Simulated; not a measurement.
Consider Sn₂NO₂ (slab).

```yaml
crystal:
  lattice:
    - [3.82017, 0.00000, 0.00000]
    - [0.00000, 3.82017, 0.00000]
    - [0.00000, 0.00000, 19.36304]
  atoms:
    - { symbol: Sn, position: [0.50000, 0.00000, 0.20658] }
    - { symbol: O, position: [0.00000, 0.00000, 0.26760] }
    - { symbol: O, position: [0.50000, 0.50000, 0.26760] }
    - { symbol: Sn, position: [0.00000, 0.50000, 0.32862] }
    - { symbol: N, position: [0.00000, 0.50000, 0.46548] }
```

A point of a scan over the structure, not its minimum; PAW files of the earlier set (soft_1); spin-polarised.

All numbers below come from DFT PBE+D3(BJ), scalar-relativistic, plane waves, PAW.

Question: What will maps of the valence pseudo-density, electron localisation function and spin density show?

Answer: Sn–O (2.25 Å): the density is about 0.44 e/Å³ at the midpoint; the ELF peaks at about 0.85 in the valence shell of O, 0.6 Å from its nucleus, and is about 0.20 at the midpoint: no shared electron pair shows on this line.
Sn–N (2.65 Å): ρ at the midpoint is about 0.27 e/Å³; the ELF is about 0.35 at the midpoint.
The spin density sits on N: +2.4 μB in one cell of 5 atoms, with smaller moments on other sites: Sn (up to +0.06 μB) and O (up to +0.06 μB): a single local moment. The cell of the calculation (5 atoms) carries 3.0 μB of net spin moment.

Question: Metal or insulator at this level of theory?

Answer: It is gapped, with a Kohn–Sham gap of 0.67 eV on the k-point mesh (the band edges may lie off the mesh, which would make the gap smaller).

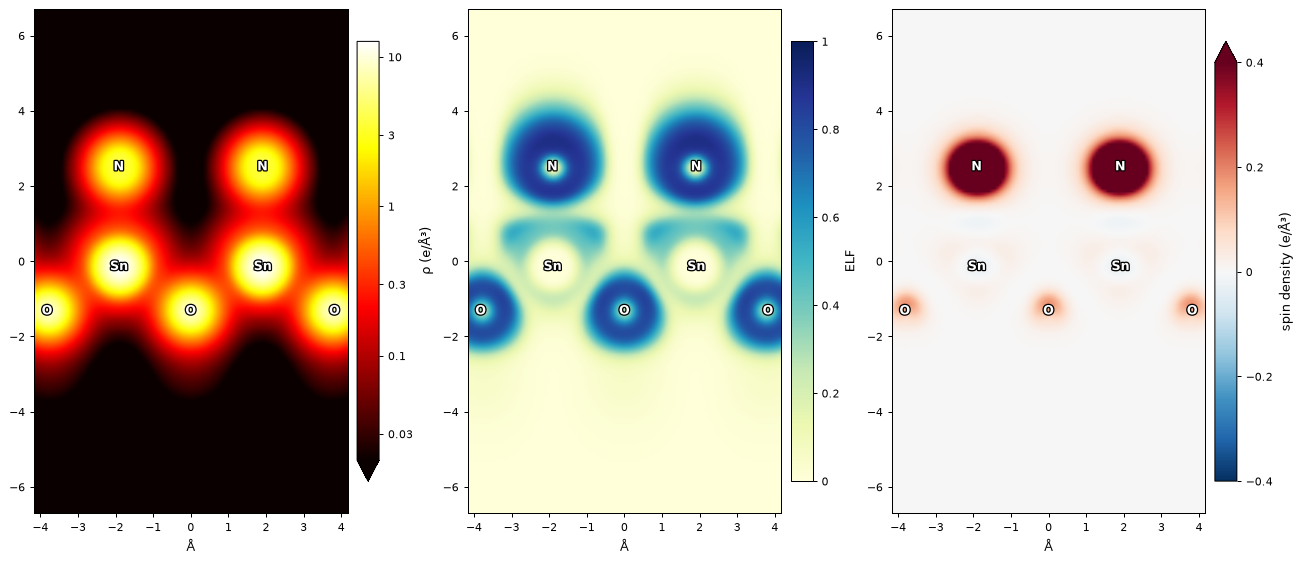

Computed valence pseudo-density, electron localisation function and spin density on the (100) plane of the calculation cell, a cut from vacuum to vacuum, in this order. 

In a PAW calculation such maps are meaningful between the atoms, not at the nuclei.

Run time: the PBE+D3(BJ) single point behind this (5 atoms in its input) needed 14 s of wall time on one thread of AMD EPYC 9R45 (Zen 5), with a peak memory of 0.52 GiB. Launch command: `dft run input.yaml --threads 1 --pin off --max-ram 3072MiB --backend cpu --events-out ev --progress --plain --runs-dir out`. The host was shared with other jobs. The program was a development build.
